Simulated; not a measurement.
# S_F in LaOF (P4/nmm): charge-transition levels and formation energies

Aim: at which Fermi levels does S_F in LaOF (P4/nmm) change its charge? The model is a cell of 72 host atoms with 1 F taken out and 1 S put in.

Calculated with an electronic-structure code; place-levels on PBEsol runs: charge-transition levels and formation energies with image-charge correction and potential alignment at the atomic sites.

## 1. The structure

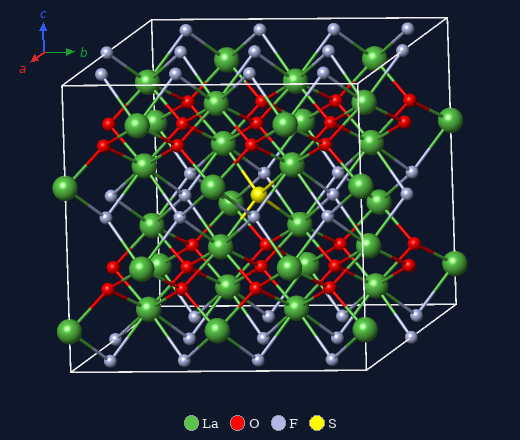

The starting structure, seen slightly off an axis (lanthanum green, oxygen red, fluorine light blue, sulfur yellow). Some periodic images of atoms are drawn too.

The cell holds 72 atoms: 24 La, 24 O, 23 F and 1 S. Its edges and angles: a = 9.034 Å, b = 11.427 Å, c = 11.556 Å, α = 90.0°, β = 90.0°, γ = 108.4°. It derives from LaOF (space group P4/nmm). Nearest the centre at fractional (0.667, 0.667, 0.500): S72 at 0.00 Å, La39 at 2.60 Å, La60 at 2.60 Å, La59 at 2.60 Å, La38 at 2.60 Å, F67 at 2.86 Å, F33 at 2.86 Å, F69 at 2.86 Å.

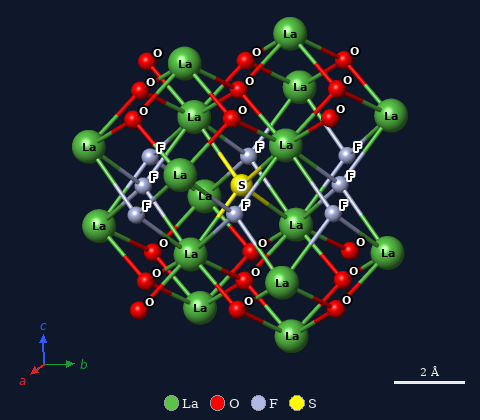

The atoms within 5 Å of the centre.

As a file:

```xyz
72
Lattice="8.0805 4.0402 0.0000 -8.0805 8.0805 0.0000 0.0000 0.0000 11.5557" Properties=species:S:1:pos:R:3 pbc="T T T"
La   -2.0201    4.0402    4.1375
La    2.0201    4.0402    4.1375
La    6.0603    4.0402    4.1375
La    0.0000    2.0201    1.6403
La    4.0402    2.0201    1.6403
La    4.0402    6.0603    1.6403
O     0.0000    0.0000    2.8889
O     0.0000    4.0402    2.8889
O     4.0402    4.0402    2.8889
O    -2.0201    2.0201    2.8889
O     2.0201    2.0201    2.8889
O     2.0201    6.0603    2.8889
F    -2.0201    2.0201    0.0000
F     2.0201    2.0201    0.0000
F     2.0201    6.0603    0.0000
F     0.0000    0.0000    0.0000
F     0.0000    4.0402    0.0000
F     4.0402    4.0402    0.0000
La   -2.0201    4.0402    9.9154
La    2.0201    4.0402    9.9154
La    6.0603    4.0402    9.9154
La    0.0000    2.0201    7.4182
La    4.0402    2.0201    7.4182
La    4.0402    6.0603    7.4182
O     0.0000    0.0000    8.6668
O     0.0000    4.0402    8.6668
O     4.0402    4.0402    8.6668
O    -2.0201    2.0201    8.6668
O     2.0201    2.0201    8.6668
O     2.0201    6.0603    8.6668
F    -2.0201    2.0201    5.7779
F     2.0201    2.0201    5.7779
F     2.0201    6.0603    5.7779
F     0.0000    0.0000    5.7779
F     0.0000    4.0402    5.7779
F     4.0402    4.0402    5.7779
La   -6.0603    8.0805    4.1375
La   -2.0201    8.0805    4.1375
La    2.0201    8.0805    4.1375
La   -4.0402    6.0603    1.6403
La    0.0000    6.0603    1.6403
La    0.0000   10.1006    1.6403
O    -4.0402    4.0402    2.8889
O    -4.0402    8.0805    2.8889
O     0.0000    8.0805    2.8889
O    -6.0603    6.0603    2.8889
O    -2.0201    6.0603    2.8889
O    -2.0201   10.1006    2.8889
F    -6.0603    6.0603    0.0000
F    -2.0201    6.0603    0.0000
F    -2.0201   10.1006    0.0000
F    -4.0402    4.0402    0.0000
F    -4.0402    8.0805    0.0000
F     0.0000    8.0805    0.0000
La   -6.0603    8.0805    9.9154
La   -2.0201    8.0805    9.9154
La    2.0201    8.0805    9.9154
La   -4.0402    6.0603    7.4182
La    0.0000    6.0603    7.4182
La    0.0000   10.1006    7.4182
O    -4.0402    4.0402    8.6668
O    -4.0402    8.0805    8.6668
O     0.0000    8.0805    8.6668
O    -6.0603    6.0603    8.6668
O    -2.0201    6.0603    8.6668
O    -2.0201   10.1006    8.6668
F    -6.0603    6.0603    5.7779
F    -2.0201    6.0603    5.7779
F    -2.0201   10.1006    5.7779
F    -4.0402    4.0402    5.7779
F    -4.0402    8.0805    5.7779
S     0.0000    8.0805    5.7779
```

Known beforehand: the electronic dielectric constant, (3.78, 3.78, 3.33), and the static one, (17.99, 17.99, 12.96), computed on the host (DFPT, PBEsol, on the r2SCAN cell), and a cell off the functional's own equilibrium shifts the ionic part.

The cell's shortest repeat is 9.0 Å.

## 2. Charge states

A transition level is the Fermi level at which two charge states cost the same, so each charge needs its own total energy, at its own relaxed structure.

Each atom starts 0.05 Å or so off its site in a random direction: a symmetric start keeps its symmetry, and would miss off-centre moves and Jahn–Teller distortions. Forces are taken at one point at (¼, ¼, ¼). The cell holds 1 electron more than the neutral one, with a uniform background that keeps it neutral on the whole.

The sampling was tested on the host first: at the k-points planned (1x1x1 shifted 0.25 0.25 0.25) its energy lies 0.000 eV an atom from the dense-mesh value, under the bound of 0.02 eV set for this test; that bounds the host's error, not the defect's.

One of the inputs; charge, spin and start change from state to state.

File qm1.relax/input.yaml:

```yaml
crystal:
  lattice:
    - [8.08045284, 4.04022642, 0.0]
    - [-4.04022642, 4.04022642, 0.0]
    - [0.0, 0.0, 5.77785581]
  atoms:
    - { symbol: La, position: [0.16666667, 0.83333333, 0.71610369] }
    - { symbol: La, position: [0.5, 0.5, 0.71610369] }
    - { symbol: La, position: [0.83333333, 0.16666667, 0.71610369] }
    - { symbol: La, position: [0.16666667, 0.33333333, 0.28389631] }
    - { symbol: La, position: [0.5, 0.0, 0.28389631] }
    - { symbol: La, position: [0.83333333, 0.66666667, 0.28389631] }
    - { symbol: O, position: [0.0, 0.0, 0.5] }
    - { symbol: O, position: [0.33333333, 0.66666667, 0.5] }
    - { symbol: O, position: [0.66666667, 0.33333333, 0.5] }
    - { symbol: O, position: [0.0, 0.5, 0.5] }
    - { symbol: O, position: [0.33333333, 0.16666667, 0.5] }
    - { symbol: O, position: [0.66666667, 0.83333333, 0.5] }
    - { symbol: F, position: [0.0, 0.5, 0.0] }
    - { symbol: F, position: [0.33333333, 0.16666667, 0.0] }
    - { symbol: F, position: [0.66666667, 0.83333333, 0.0] }
    - { symbol: F, position: [0.0, 0.0, 0.0] }
    - { symbol: F, position: [0.33333333, 0.66666667, 0.0] }
    - { symbol: F, position: [0.66666667, 0.33333333, 0.0] }
  supercell: [1, 2, 2]
  defects: [{ substitution: { at: 71, symbol: S } }]
total_charge: -1
basis:
  ecutwfc: 420
  xc_grid: 2
hamiltonian:
  xc: pbesol
kpoints:
  mp_grid: { grid: [1, 1, 1], shift: [0.25, 0.25, 0.25] }
scf:
  occupations: { method: fixed }
  max_iter: 80
output:
  forces: true
  charged_corrections:
    epsilon: [3.78, 3.78, 3.33]
    static_epsilon: [17.99, 17.99, 12.96]
relax:
  f_tol: 0.02
  max_steps: 80
  random_displacement: { amplitude: 0.05, seed: 3876 }
checkpoint:
  write: "../qm1.relax.run"
  compress: false
  write_wavefunctions: true
  write_every: 100000
```

Run with:

```bash
dft run input.yaml --threads 4 --pin off --max-ram 7536MiB --backend cpu --events-out ev --progress --plain --runs-dir out
```

Defect states can disperse in a cell of this size, so the energy is taken again at a 2×2×2 shifted mesh, on the relaxed structure.

The run of this state that the levels use, under PBEsol:

File qm1.point/input.yaml:

```yaml
crystal:
  checkpoint: "../qm1.relax.run"
  host: checkpoint
total_charge: -1
basis:
  ecutwfc: 420
  xc_grid: 2
hamiltonian:
  xc: pbesol
kpoints:
  mp_grid: { grid: [2, 2, 2], shift: [0.5, 0.5, 0.5] }
scf:
  occupations: { method: fermi_dirac, width: 0.01 }
  max_iter: 80
output:
  forces: true
  eigenvalues: true
  charged_corrections:
    epsilon: [3.78, 3.78, 3.33]
    static_epsilon: [17.99, 17.99, 12.96]
    defect_position: [0.666667, 0.666667, 0.5]
  eigenstates: { localisation: true }
  populations: true
  band_densities: [{ bands: [v1, v1] }, { bands: [c1, c1] }]
  write_density: true
  write_potential: true
  volumetric_format: npy
checkpoint:
  read: "../qm1.relax.run"
  write: "../qm1.point.run"
  compress: false
  write_wavefunctions: false
  write_every: 100000
```

Relaxations under PBEsol at one point at (¼, ¼, ¼); times on 4 threads of Arm Neoverse V2, shared host:

| charge | moment (μB) | occupations | outcome | steps | largest displacement against the far atoms (Å) | time |
| --- | --- | --- | --- | --- | --- | --- |
| −1 | 0 | fixed | converged | 5 | 0.20 | 2 min |
| 0 | 1 | fixed | converged | 6 | 0.18 | 5.7 min |

Single points under PBEsol at a 2×2×2 shifted mesh; times on 4 threads of Arm Neoverse V2, shared host:

| charge | moment (μB) | occupations | outcome | time |
| --- | --- | --- | --- | --- |
| −1 | 0 | fermi-dirac | converged | 2.9 min |
| 0 | 1 | fermi-dirac | converged | 6.4 min |

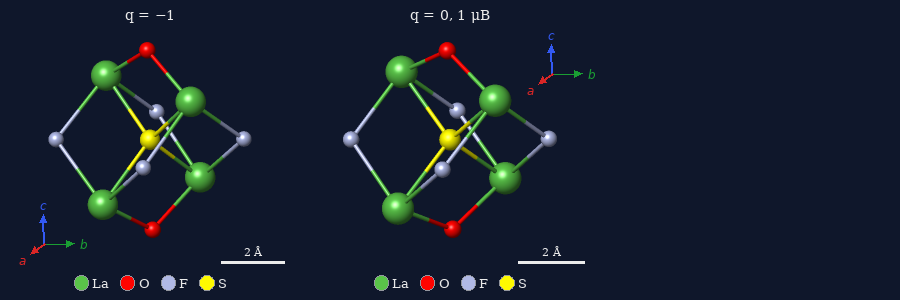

The structures near the centre after relaxation with PBEsol, by charge.

Distances (Å) from S72 to the nearest atoms after relaxation with PBEsol:

| charge | moment (μB) | 1. | 2. | 3. | 4. | 5. | 6. |
| --- | --- | --- | --- | --- | --- | --- | --- |
| −1 | 0 | La 2.69 | La 2.69 | La 2.69 | La 2.69 | O 3.01 | O 3.02 |
| 0 | 1 | La 2.75 | La 2.75 | La 2.75 | La 2.75 | O 2.82 | O 2.84 |

## 3. place-levels, PBEsol

A charged cell interacts with its images and the background, and its potential has another zero than the host's. place-levels removes the first by a point-charge model, screened by the static dielectric constant since the ions have relaxed around the charge, and the second by comparing potentials at atoms far from the defect.

The host is a run of the defect-free crystal in the same cutoffs, grids and k-points, so that basis and sampling errors cancel in part in the differences. Its band edges come from a run of the primitive cell that searches the zone for them. The host is run in a cell of 18 atoms on a matching mesh. Chemical potentials are energies per atom of F (F2 molecule) and S (S12 rings, Pnnm, not the stable S8 form), run with the same functional and cutoff.

File levels.point.yaml:

```yaml
host:
  run: host.point.run
  levels_from: { run: edges.point.run }
states: [qm1.point.run, q0_M1.point.run]
geometry_from:
  qm1.point.run: qm1.relax.run
  q0_M1.point.run: q0_M1.relax.run
  host.point.run: host.relax.run
chemical_potentials:
  F:
    energy: -797.642924
    dataset: <sha256 of the dataset>
  S:
    energy: -884.879081
    dataset: "<sha256 of the dataset>"
epsilon: [3.78, 3.78, 3.33]
static_epsilon: [17.99, 17.99, 12.96]
vertical:
  - { from: qm1.point.run, to: qm1.point_neutral.run }
```

Run with:

```bash
dft place-levels levels.point.yaml -- --threads 4 --pin off --max-ram 7536MiB
```

Numbers of over 12 decimals in the logs are rounded to 6 here.

What it wrote:

```text
[... repeated set-up lines and file paths are left out, and long positions are rounded to six places ...]
(0/-1) 0.807 eV above the valence edge, 3.799 eV under the conduction edge
formation energy of charge 0: +6.308 eV with the Fermi level at the valence edge
formation energy of charge -1: +7.115 eV with the Fermi level at the valence edge
vertical -1 to 0: no energy, since no alignment is typed
  the change from vertical[0].from (qm1.point.run) to vertical[0].to (qm1.point_neutral.run): by its spins about the atoms it stands at 0.667 0.667 0.493, with an rms radius of about 3.9 Å (1.8 2.0 2.8 Å across the planes of the cell's vectors); [...]
  edges by pbesol of host.levels_from (edges.point.run), its mesh sampled to repeats of 28.28 Å (the valence edge +0.028 eV and the conduction edge -0.053 eV from those of the host's own run), gap 4.605 eV; the host is sampled to repeats of 24.24 Å
  the defect's cells are sampled to repeats of 24.24 Å, like sampling
  charge 0: +0.000 eV for its dipole among its images, +0.000 omitted
  charge -1: -180764.6678 eV with its correction of +0.027 eV, at epsilon [17.99, 17.99, 12.96], aligned at sites: +0.0895 eV, mean over 49 atomic sites at or beyond 4.52 Å from the defect at [0.6667, 0.6667, 0.5000], with +0.000000 for the charge's moments [...]
  of states[1] (q0_M1.point.run): its displacements don't fall off away from the defect: farther atoms stand 0.037 Å off the host's places. [...]
  of states[0] (qm1.point.run): it parts from the run at its places by a charge that spreads by about 2.8 Å along one vector (2 Å or more is wide), by the spins about the atoms, where the cell does not tell a trapped carrier from a band state. [...]
  of vertical[0].from (qm1.point.run): its displacements don't fall off away from the defect: farther atoms stand 0.027 Å off the host's places. [...]
  vertical[0].to (qm1.point_neutral.run): levels filled in part (TS 0.004 eV): its energy is of no whole electron's
  of vertical[0].to (qm1.point_neutral.run): its displacements don't fall off away from the defect: farther atoms stand 0.027 Å off the host's places. [...]
```

Run time: 0.21 s. Hardware: 4 threads of Arm Neoverse V2, shared host.

Levels between the charges placed, in eV above the valence top:

|  | gap (eV) | (0/−1) |
| --- | --- | --- |
| PBEsol | 4.61 | 0.81 |

Corrections by state:

| charge | moment (μB) | image terms and alignment (eV) | band filling (eV) | ε used | over the lowest of its charge, as the program ranks them, band filling apart (eV) |
| --- | --- | --- | --- | --- | --- |
| 0 | 1.0 | 0.000 | - | - | 0.000 |
| −1 | 0.0 | 0.027 | - | principal values (12.96, 17.99, 17.99) | 0.000 |

The charged structures listed were also run neutral, and place-levels reads from each pair, by the potential or the spins, how wide the charge is by which they differ; that can be the carrier of either run.

| charge | rms radius (Å) | spread where it is widest against the cell (Å) | wide from (Å) | reading |
| --- | --- | --- | --- | --- |
| −1 | 3.9 | 2.79 | 2.00 | wide |

The neutral runs of these pairs need not share the spin of the lowest neutral state, and very wide values only mean spread over the cell.

From the program's caveats on the states, each cut to its opening words:

- charge 0 (1 μB): its displacements don't fall off away from the defect: farther atoms stand 0.037 Å off the host's places
- charge −1: it parts from the run at its places by a charge that spreads by about 2.8 Å along one vector (2 Å or more is wide), by the spins about the atoms, where the [...]
- charge −1: its displacements don't fall off away from the defect: farther atoms stand 0.027 Å off the host's places

Chemical potentials of the elements' reference phases, run alike. Formation energy by charge state (elemental references; gap 4.61 eV):

| charge | at valence top (eV) | at conduction bottom (eV) | correction included (eV) |
| --- | --- | --- | --- |
| 0 | 6.31 | 6.31 | 0.00 |
| −1 | 7.11 | 2.51 | 0.03 |

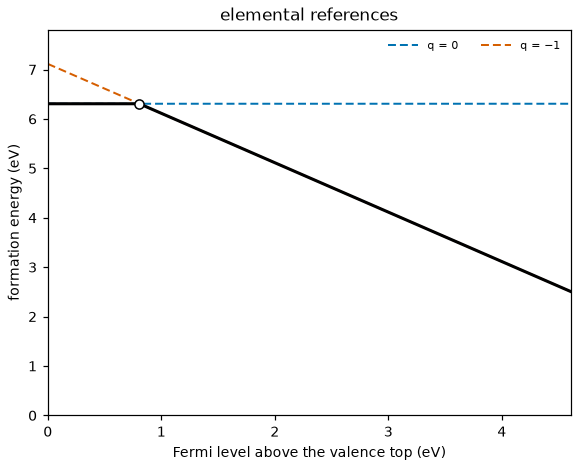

Formation energy against Fermi level; the thick line follows the lowest charge state and circles mark the transition levels.

## 4. The same at the relaxations' own k-points

The relaxations' own energies give the levels at their sampling, for comparison.

File levels.relax_mesh.yaml:

```yaml
host:
  run: host.relax.run
  levels_from: { run: edges.relax.run }
states: [qm1.relax.run, q0_M1.relax.run]
chemical_potentials:
  F:
    energy: -797.642924
    dataset: <sha256 of the dataset>
  S:
    energy: -884.879081
    dataset: "<sha256 of the dataset>"
```

Run with:

```bash
dft place-levels levels.relax_mesh.yaml -- --threads 4 --pin off --max-ram 7536MiB
```

What it wrote:

```text
(0/-1) 0.805 eV above the valence edge, 3.801 eV under the conduction edge
formation energy of charge 0: +6.308 eV with the Fermi level at the valence edge
formation energy of charge -1: +7.113 eV with the Fermi level at the valence edge
  edges by pbesol of host.levels_from (edges.relax.run), its mesh sampled to repeats of 28.28 Å (the valence edge +0.078 eV and the conduction edge -0.059 eV from those of the host's own run), gap 4.605 eV; the host is sampled to repeats of 14.67 Å
[... the lines on each state left out ...]
```

Wall time 0.09 s (4 threads).

Levels between neighbouring charges, in eV above the valence top:

|  | gap (eV) | (0/−1) |
| --- | --- | --- |
| one point at (¼, ¼, ¼) | 4.61 | 0.80 |
| a 2×2×2 shifted mesh | 4.61 | 0.81 |

Going from one point at (¼, ¼, ¼) to a 2×2×2 shifted mesh moves the levels that carry no band-filling term by up to 0.00 eV and formation energies against the elements by up to 0.00 eV.

## 5. What came out

```json
{
  "gap of the host": "4.61 eV (PBEsol)",
  "level (0/minus 1)": "0.81 eV above the valence top",
  "lowest of the charges placed, just above the valence top (0.02 eV)": "0",
  "lowest of the charges placed, just below the conduction bottom (0.02 eV)": "−1",
  "lowest formation energy at mid-gap of the charges run, elemental references": "4.81 eV"
}
```

In words: Of the charges placed (−1 and 0), the lowest changes at 0.81 eV (0/−1) above the valence top, in a gap of 4.61 eV. Charges above 0 and below −1 were not placed, so these runs say nothing of levels that involve them. States placed: 0 at 1 μB; −1 at 0 μB. Other spin states or structures, where not listed, weren't placed. S is taken at its element; compounds, which aren't counted here, bound the chemical potentials and would shift these formation energies. Going from one point at (¼, ¼, ¼) to a 2×2×2 shifted mesh moves the levels that carry no band-filling term by up to 0.00 eV and formation energies against the elements by up to 0.00 eV. Keep in mind: PBEsol makes the gap too small and tends to spread out bound carriers; where a gas molecule sets a chemical potential or the host's formation energy, its binding is uncorrected; spin–orbit coupling, which can matter with heavy atoms, is left out.

[Logs are printed without paths, hosts, clocks, repeated set-up lines and the standing remarks that a program may print on its own settings, such as how far it seeks lower states.]

[Hosts, paths, dates, database ids (printed as entryN), source tags and the programs' standing remarks are cut or masked in the printed files.]

[Where a table of states has a column of steps, it counts the stored structures, which are thinned; the runs took as many ionic steps or more.]

[A defect's name tells the site on which it was built; relaxed atoms can leave that site.]

[For some hosts the program warned that the k-mesh of the response run may be too coarse for force constants and the static dielectric constant; such warnings are not shown here.]
